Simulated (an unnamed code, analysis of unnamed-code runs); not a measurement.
# Where H_i (bond centre, by F) puts its levels in the gap of K2TiF6 (P-3m1)

Aim: at which Fermi levels does H_i (bond centre, by F) in K2TiF6 (P-3m1) change its charge? The model is a cell of 54 host atoms with 1 H put in.

Calculated with the unnamed code; place-levels on r2SCAN runs: charge-transition levels and formation energies with image-charge correction and potential alignment at the atomic sites; PAW set soft_1.

**1. Set-up**

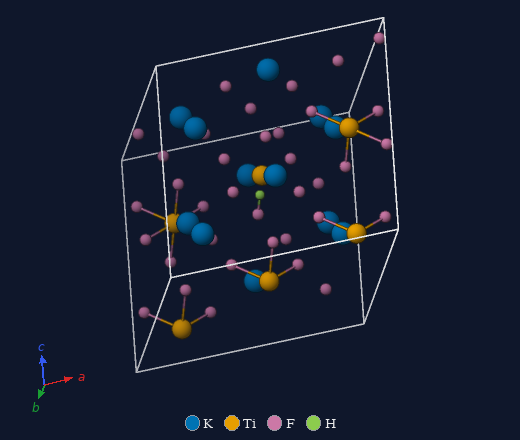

The cell as given, from a free direction (potassium blue, titanium orange, fluorine pink, hydrogen green). Bonds to atoms that aren't drawn are left out.

The cell holds 55 atoms: 12 K, 6 Ti, 36 F and 1 H. Its edges and angles: a = 9.876 Å, b = 9.876 Å, c = 9.207 Å, α = 90.0°, β = 90.0°, γ = 120.0°. It derives from K2TiF6 (space group P-3m1). Nearest the centre at fractional (0.667, 0.413, 0.443): H55 at 0.00 Å, F15 at 0.93 Å, Ti36 at 0.94 Å, F48 at 2.07 Å, F50 at 2.07 Å, F12 at 2.13 Å, F17 at 2.13 Å, F54 at 2.82 Å.

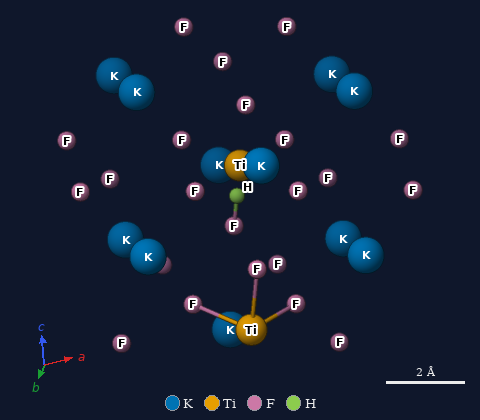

The atoms within 5 Å of the centre.

Known beforehand: the electronic dielectric constant, (2.35, 2.35, 2.30), and the static one, (9.48, 9.48, 10.72), from a response run on this crystal (DFPT, PBEsol) at that run's own cell.

The cell's shortest repeat is 9.2 Å.

**2. Charge states**

A transition level is the Fermi level at which two charge states cost the same, so each charge needs its own total energy, at its own relaxed structure.

Each atom starts 0.05 Å or so off its site in a random direction: a symmetric start keeps its symmetry, and would miss off-centre moves and Jahn–Teller distortions. Forces are taken at the zone centre alone. The cell holds 1 electron fewer than the neutral one, with a uniform background that keeps it neutral on the whole.

The sampling was tested on the host first: at the k-points planned (1x1x1 Gamma-centred) its energy lies 0.001 eV an atom from the dense-mesh value, under the bound of 0.02 eV set for this test; that bounds the host's error, not the defect's.

One of the inputs; charge, spin and start change from state to state.

The input, qp1.relax_smeared/input.yaml:

```yaml
crystal:
  lattice:
    - [8.55307385, 4.93811949, 0.0]
    - [-8.55307385, 4.93811949, 0.0]
    - [0.0, 0.0, 9.20712616]
  atoms:
    - { symbol: K, position: [0.0, 0.66666667, 0.35015226] }
    - { symbol: K, position: [0.33333333, 0.33333333, 0.35015226] }
    - { symbol: K, position: [0.66666667, 0.0, 0.35015226] }
[... 2 atom lines left out ...]
    - { symbol: K, position: [0.66666667, 0.66666667, 0.14984774] }
[... 2 atom lines left out ...]
    - { symbol: Ti, position: [0.66666667, 0.33333333, 0.0] }
[... 1 atom line left out ...]
    - { symbol: F, position: [0.49097353, 0.66666667, 0.38670694] }
    - { symbol: F, position: [0.82430686, 0.33333333, 0.38670694] }
[... 2 atom lines left out ...]
    - { symbol: F, position: [0.66666667, 0.49097353, 0.38670694] }
[... 1 atom line left out ...]
    - { symbol: F, position: [0.50902647, 0.17569314, 0.38670694] }
    - { symbol: F, position: [0.84235981, 0.84235981, 0.38670694] }
[... 2 atom lines left out ...]
    - { symbol: F, position: [0.82430686, 0.49097353, 0.11329306] }
[... 1 atom line left out ...]
    - { symbol: F, position: [0.50902647, 0.33333333, 0.11329306] }
[... 3 atom lines left out ...]
    - { symbol: F, position: [0.66666667, 0.17569314, 0.11329306] }
[... 5 atom lines left out ...]
    - { symbol: K, position: [0.66666667, 0.66666667, 0.64984774] }
[... 2 atom lines left out ...]
    - { symbol: Ti, position: [0.66666667, 0.33333333, 0.5] }
[... 5 atom lines left out ...]
    - { symbol: F, position: [0.66666667, 0.49097353, 0.88670694] }
[... 5 atom lines left out ...]
    - { symbol: F, position: [0.82430686, 0.49097353, 0.61329306] }
[... 1 atom line left out ...]
    - { symbol: F, position: [0.50902647, 0.33333333, 0.61329306] }
[... 3 atom lines left out ...]
    - { symbol: F, position: [0.66666667, 0.17569314, 0.61329306] }
    - { symbol: H, position: [0.666667, 0.412543, 0.443075] }
  host:
    repeats: [1, 1, 2]
    atoms:
      - { symbol: K, position: [0.0, 0.66666667, 0.70030452] }
      - { symbol: K, position: [0.33333333, 0.33333333, 0.70030452] }
      # ... 25 more atoms of the perfect host
total_charge: 1
basis:
  ecutwfc: 500
  xc_grid: 2
hamiltonian:
  xc: r2scan
  pseudopotentials: { kind: paw, paw: { folder: soft_1 } }
kpoints:
  mp_grid: { grid: [1, 1, 1] }
scf:
  occupations: { method: fermi_dirac, width: 0.01 }
  max_iter: 60
output:
  forces: true
  charged_corrections:
    epsilon: [2.35, 2.35, 2.3]
    static_epsilon: [9.48, 9.48, 10.72]
    defect_position: [0.666667, 0.412543, 0.443075]
relax:
  f_tol: 0.01
  max_steps: 80
  random_displacement: { amplitude: 0.05, seed: 5802 }
checkpoint:
  write: "../qp1.relax_smeared.run"
  compress: false
  write_wavefunctions: true
  write_every: 100000
```

Started as:

```bash
> dft run input.yaml --threads 4 --pin off --max-ram 11304MiB --backend cpu --events-out ev --progress --plain --runs-dir out
```

The run of this state that the levels use, under r2SCAN:

The input, qp1.point/input.yaml:

```yaml
crystal:
  checkpoint: "../qp1.relax_smeared.run"
  host: checkpoint
total_charge: 1
basis:
  ecutwfc: 500
  xc_grid: 2
hamiltonian:
  xc: r2scan
  pseudopotentials: { kind: paw, paw: { folder: soft_1 } }
kpoints:
  mp_grid: { grid: [1, 1, 1] }
scf:
  occupations: { method: fermi_dirac, width: 0.01 }
  max_iter: 60
output:
  forces: true
  eigenvalues: true
  charged_corrections:
    epsilon: [2.35, 2.35, 2.3]
    static_epsilon: [9.48, 9.48, 10.72]
    defect_position: [0.666667, 0.412543, 0.443075]
  eigenstates: { localisation: true }
  populations: true
  band_densities: [{ bands: [v1, v1] }, { bands: [c1, c1] }]
  write_density: true
  write_potential: true
  volumetric_format: npy
  elf: true
checkpoint:
  read: "../qp1.relax_smeared.run"
  write: "../qp1.point.run"
  compress: false
  write_wavefunctions: false
  write_every: 100000
```

Relaxations under r2SCAN at the zone centre alone; times on 4 threads of Arm Neoverse V1, shared host:

| charge | moment (μB) | occupations | outcome | steps | largest displacement against the far atoms (Å) | time |
| --- | --- | --- | --- | --- | --- | --- |
| 0 | 1 | fermi-dirac | converged | 18 | 1.90 | 13 min |
| +1 | 0 | fermi-dirac | converged | 17 | 1.88 | 3.1 min |

Single points under r2SCAN at the zone centre alone; times on 4 threads of Arm Neoverse V1, shared host:

| charge | moment (μB) | occupations | outcome | time |
| --- | --- | --- | --- | --- |
| 0 | 1 | fermi-dirac | converged | 25 s |
| +1 | 0 | fermi-dirac | converged | 8 s |

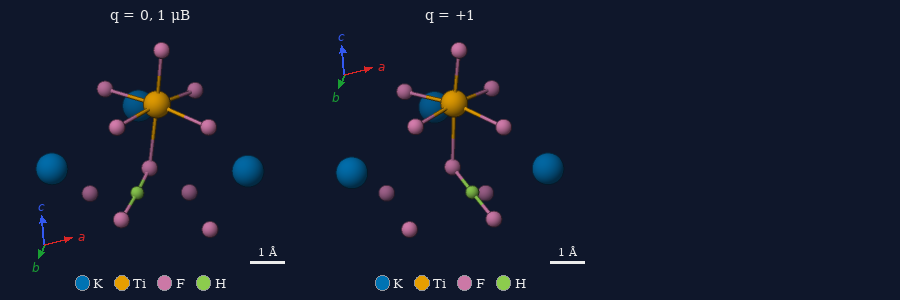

The structures near the centre after relaxation with r2SCAN, by charge.

Distances (Å) from H55 to the nearest atoms after relaxation with r2SCAN:

| charge | moment (μB) | 1. | 2. | 3. | 4. | 5. | 6. |
| --- | --- | --- | --- | --- | --- | --- | --- |
| 0 | 1 | F 1.14 | F 1.14 | F 2.45 | F 2.47 | Ti 2.69 | Ti 2.70 |
| +1 | 0 | F 1.14 | F 1.14 | F 2.42 | F 2.42 | Ti 2.70 | Ti 2.70 |

**3. Placing the levels, r2SCAN**

A charged cell interacts with its images and the background, and its potential has another zero than the host's. place-levels removes the first by a point-charge model, screened by the static dielectric constant since the ions have relaxed around the charge, and the second by comparing potentials at atoms far from the defect.

The host is a run of the defect-free crystal in the same cutoffs, grids and k-points, so that basis and sampling errors cancel in part in the differences. Its band edges come from a run of the primitive cell that searches the zone for them. The host is run in a cell of 27 atoms on a matching mesh. Chemical potentials are energies per atom of H (H2 molecule), run with the same functional and cutoff.

The input, levels.point.yaml:

```yaml
host:
  run: host.point.run
  levels_from: { run: edges.point.run }
states: [q0_M1.point.run, qp1.point.run]
geometry_from:
  q0_M1.point.run: q0_M1.relax_smeared.run
  qp1.point.run: qp1.relax_smeared.run
  host.point.run: host.relax.run
chemical_potentials:
  H:
    energy: -15.945394
    dataset: "<sha256 of the dataset>"
epsilon: [2.35, 2.35, 2.3]
static_epsilon: [9.48, 9.48, 10.72]
vertical:
  - { from: qp1.point.run, to: qp1.point_neutral.run }
```

Started as:

```bash
> dft place-levels levels.point.yaml -- --threads 4 --pin off --max-ram 11304MiB
```

Numbers of over 12 decimals in the logs are rounded to 6 here.

The program printed:

```text
[... repeated set-up lines and file paths are left out, and long positions are rounded to six places ...]
(+1/0) 4.980 eV above the valence edge, 0.490 eV under the conduction edge
formation energy of charge +1: -3.502 eV with the Fermi level at the valence edge
formation energy of charge 0: +1.478 eV with the Fermi level at the valence edge
vertical +1 to 0: no energy, since no alignment is typed
  the change from vertical[0].from (qp1.point.run) to vertical[0].to (qp1.point_neutral.run): by its potential at epsilon [2.35, 2.35, 2.3] it stands at 0.648 0.306 0.751, with an rms radius of about 4.7 Å (2.1 2.1 3.6 Å across the planes of the cell's [...]
  edges by r2scan of host.levels_from (edges.point.run), its mesh sampled to repeats of 27.62 Å (the valence edge +0.009 eV and the conduction edge -0.001 eV from those of the host's own run), gap 5.471 eV; the host is sampled to repeats of 9.21 Å
  the defect's cells are sampled to repeats of 9.21 Å, like sampling
  charge +1: -62794.2316 eV with its correction of +0.313 eV, at epsilon [9.48, 9.48, 10.72], aligned at sites: +0.0864 eV, mean over 29 atomic sites at or beyond 4.60 Å from the defect at [0.6667, 0.4125, 0.4431], with +0.000000 for the charge's moments and [...]
  charge 0: +0.000 eV for its dipole among its images, +0.000 omitted
  states[0] (q0_M1.point.run): levels filled in part (TS 0.003 eV): its energy is of no whole electron's
  of states[1] (qp1.point.run): it parts from the run at its places by a charge that spreads by about 3.6 Å along one vector (1.6 Å or more is wide), by its potential at epsilon [2.35, 2.35, 2.3], taken for that of held ions (one typed too small widens it), [...]
  of states[0] (q0_M1.point.run): its only k-point is the zone centre, where a defect's energies can be off by tenths of an eV or more: see "From the zone centre to a mesh" in the quickstart; [...]
  of vertical[0].from (qp1.point.run): its only k-point is the zone centre, where a defect's energies can be off by tenths of an eV or more: see "From the zone centre to a mesh" in the quickstart; [...]
  vertical[0].to (qp1.point_neutral.run): levels filled in part (TS 0.006 eV): its energy is of no whole electron's
  of vertical[0].to (qp1.point_neutral.run): its only k-point is the zone centre, where a defect's energies can be off by tenths of an eV or more: see "From the zone centre to a mesh" in the quickstart; [...]
```

The job ended after 0.21 s (4 threads of Arm Neoverse V1, shared host).

Levels between the charges placed, in eV above the valence top:

|  | gap (eV) | (+1/0) |
| --- | --- | --- |
| r2SCAN | 5.47 | 4.98 |

Corrections by state:

| charge | moment (μB) | image terms and alignment (eV) | band filling (eV) | ε used | over the lowest of its charge, as the program ranks them, band filling apart (eV) |
| --- | --- | --- | --- | --- | --- |
| +1 | 0.0 | 0.313 | - | principal values (9.48, 9.48, 10.72) | 0.000 |
| 0 | 1.0 | 0.000 | - | - | 0.000 |

The charged structures listed were also run neutral, and place-levels reads from each pair, by the potential or the spins, how wide the charge is by which they differ; that can be the carrier of either run.

| charge | rms radius (Å) | spread where it is widest against the cell (Å) | wide from (Å) | reading |
| --- | --- | --- | --- | --- |
| +1 | 4.7 | 3.59 | 1.59 | wide |

The neutral runs of these pairs need not share the spin of the lowest neutral state, and very wide values only mean spread over the cell.

From the program's caveats on the states, each cut to its opening words:

- charge +1: it parts from the run at its places by a charge that spreads by about 3.6 Å along one vector (1.6 Å or more is wide), by its potential at epsilon [2.35, 2.35, [...]
- charge +1, 0 (1 μB): its only k-point is the zone centre, where a defect's energies can be off by tenths of an eV or more
- charge +1: its displacements don't fall off away from the defect: farther atoms stand 0.086 Å off the host's places
- charge 0 (1 μB): 2 of its atoms bear a moment where their sites in the host bear none, a quarter or more of an element's: the host was run without spin, so run it with spin
- charge 0 (1 μB): its displacements don't fall off away from the defect: farther atoms stand 0.034 Å off the host's places
- charge 0 (1 μB): flagged: stability check not made

Chemical potentials of the elements' reference phases, run alike. Formation energies (elemental references), with the Fermi level at the valence top and at the conduction bottom (gap 5.47 eV):

| charge | at valence top (eV) | at conduction bottom (eV) | correction included (eV) |
| --- | --- | --- | --- |
| +1 | -3.50 | 1.97 | 0.31 |
| 0 | 1.48 | 1.48 | 0.00 |

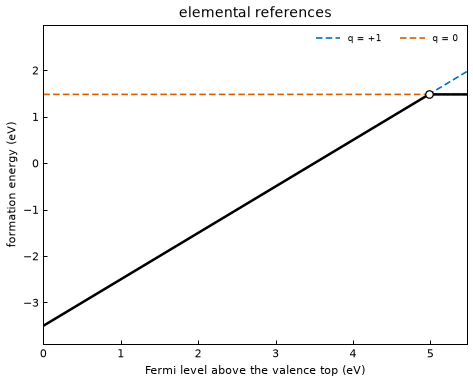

Formation energy against Fermi level; the thick line follows the lowest charge state and circles mark the transition levels.

The charge transition levels (eV, zero at the valence-band top of the host):

|  | conduction bottom | valence top |
| --- | --- | --- |
| H_i (bond centre, by F) | 5.47 | 0.00 |

|  | level | energy (eV) |
| --- | --- | --- |
| H_i (bond centre, by F) | (+1/0) | 4.98 |

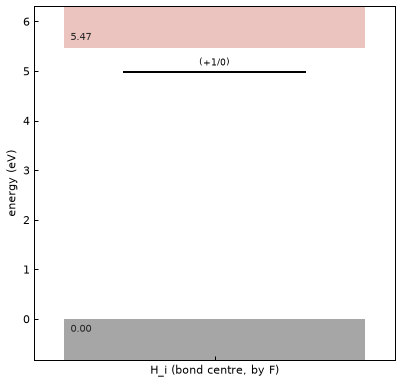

Charge transition levels. Shaded: valence and conduction bands.

**4. Results**

```json
{"gap of the host": "5.47 eV (r2SCAN)", "level (plus 1/0)": "4.98 eV above the valence top", "lowest of the charges placed, just above the valence top (0.02 eV)": "+1", "lowest of the charges placed, just below the conduction bottom (0.02 eV)": "0", "lowest formation energy at mid-gap of the charges run, elemental references": "-0.77 eV"}
```

In words: Of the charges placed (0 and +1), the lowest changes at 4.98 eV (+1/0) above the valence top, in a gap of 5.47 eV. Charges above +1 and below 0 were not placed, so these runs say nothing of levels that involve them. States placed: +1 at 0 μB; 0 at 1 μB. Other spin states or structures, where not listed, weren't placed. At charge 0 and +1 the atom put in ends up to 1.9 Å from its starting place, so the name tells the start alone and the levels can join different sites. H is taken at its element; compounds, which aren't counted here, bound the chemical potentials and would shift these formation energies. What this leaves open: sampling at the zone centre alone can move energies of charged and open-shell states by tenths of an eV or more in cells of this size; r2SCAN makes the gap too small and tends to spread out bound carriers; where a gas molecule sets a chemical potential or the host's formation energy, its binding is uncorrected.

[Logs are printed without paths, hosts, clocks, repeated set-up lines and the standing remarks that a program may print on its own settings, such as how far it seeks lower states.]

[Hosts, paths, dates, database ids (printed as entryN), source tags and the programs' standing remarks are cut or masked in the printed files.]

[Where a table of states has a column of steps, it counts the stored structures, which are thinned; the runs took as many ionic steps or more.]

[A defect's name tells the site on which it was built; relaxed atoms can leave that site.]

[For some hosts the program warned that the k-mesh of the response run may be too coarse for force constants and the static dielectric constant; such warnings are not shown here.]
